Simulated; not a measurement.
# Cs₂O: the best doping with holes

Cs₂O, trigonal, space group R3̄m (No. 166), a = 4.004 Å and c = 19.421 Å, at 300 K. The bands were computed in the unnamed code with LDA on 18 × 18 × 18 k-points. The curves assume rigid bands and one relaxation time τ for all carriers. The cell was relaxed with the same functional.

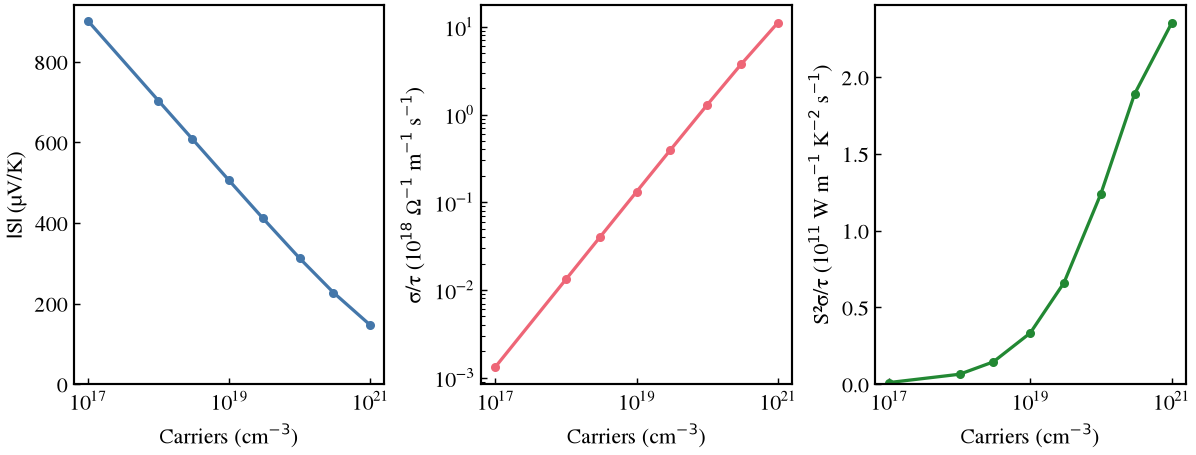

More holes conduct better but lower |S|; S²σ weighs the two. Here S²σ/τ still rises at 10²¹ cm⁻³, the heaviest doping shown, where |S| is 146 µV/K. To turn this into a power factor one needs τ, which these bands don't give: with τ = 10 fs it would be 24 µW cm⁻¹ K⁻². Whether the crystal can be doped that far is another question.

Wall times in the study that this comes from, which may hold more runs than are used here (unnamed code, LDA, Cs2O, 3 atoms, cutoff 420 eV), all on 2 threads of Arm Neoverse V2, shared host:

| run | k-mesh | dense mesh | runs | wall time |
| --- | --- | --- | --- | --- |
| SCF | 6×6×6 | – | 1 | 1.9 s |
| cell relaxation | 9×9×9 | – | 3 | 7.2 to 42 s each |
| SCF | 9×9×9 | – | 2 | 3.1 to 13 s each |
| SCF, dense-mesh levels and bands, from a saved state | 9×9×9 | 18×18×18 | 1 | 18 s |
| SCF and states at listed k-points, from a saved state | 9×9×9 | – | 1 | 7.4 s |
